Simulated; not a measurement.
# Relaxation around As on the Ca site in CaF₂

As on the Ca site in CaF₂, a crystal with space group Fm3̄m: charge state +1, in a supercell of 81 atoms. The atoms were relaxed with PBEsol.

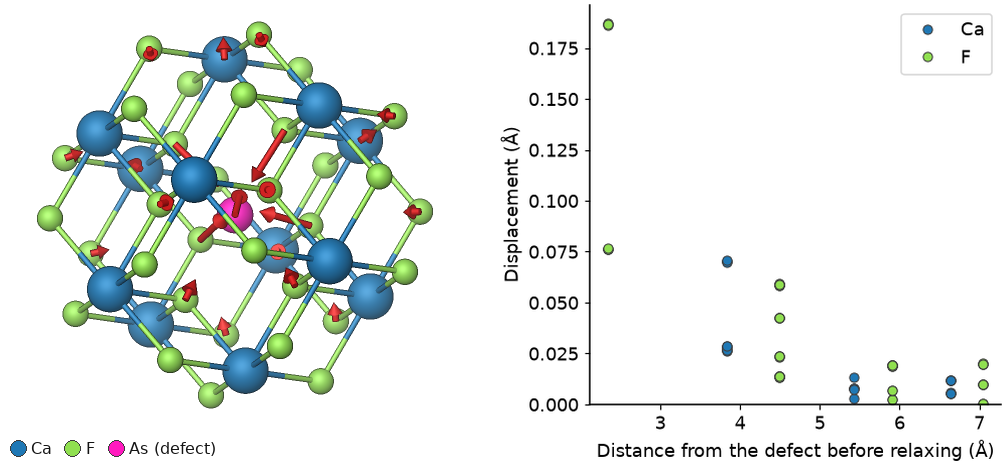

Left: the surroundings of the defect before relaxing, with arrows 8 times as long as the displacements. Right: how far each other atom moves.

The nearest neighbours of the As atom are eight F. Their distance from it shrinks from 2.35 to 2.22 Å on average. They don't all do so alike: afterwards they lie between 2.08 and 2.36 Å away. As itself leaves the site's centre by 0.15 Å. The largest displacement of another atom is 0.19 Å; beyond 5.7 Å, half the shortest distance between a defect and its periodic image, no atom moves by more than 0.03 Å.

Cost of the run (relaxation of atoms, PBEsol, Ca26AsF54, 81 atoms, charge +1, k-mesh 1×1×1, cutoff 420 eV): 2.2 min of wall time on 4 threads of Arm Neoverse V2, shared host.
